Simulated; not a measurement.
# Relaxation around Sb on the O site in SrO

Sb on the O site in SrO, a crystal with space group Fm3̄m: charge state +1, in a supercell of 54 atoms. The atoms were relaxed with r²SCAN.

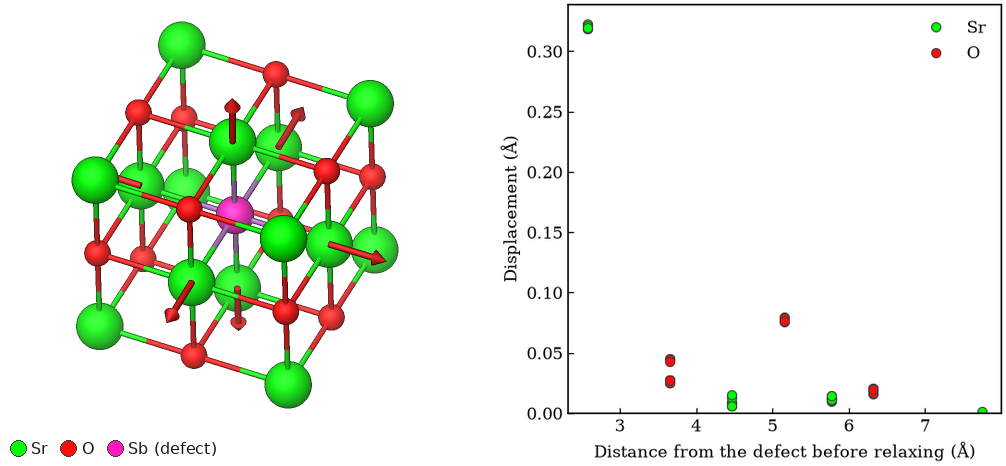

Left: the surroundings of the defect before relaxing, with arrows 5 times as long as the displacements. Right: how far each other atom moves.

The nearest neighbours of the Sb atom are six Sr. Their distance from it grows from 2.58 to 2.90 Å on average. The largest displacement of another atom is 0.32 Å; beyond 5.5 Å, half the shortest distance between a defect and its periodic image, no atom moves by more than 0.03 Å.

Run time: 2.9 min on 4 threads of Arm Neoverse V2, shared host (relaxation of atoms, r2SCAN, Sr27SbO26, 54 atoms, charge +1, k-mesh 1×1×1, cutoff 500 eV).
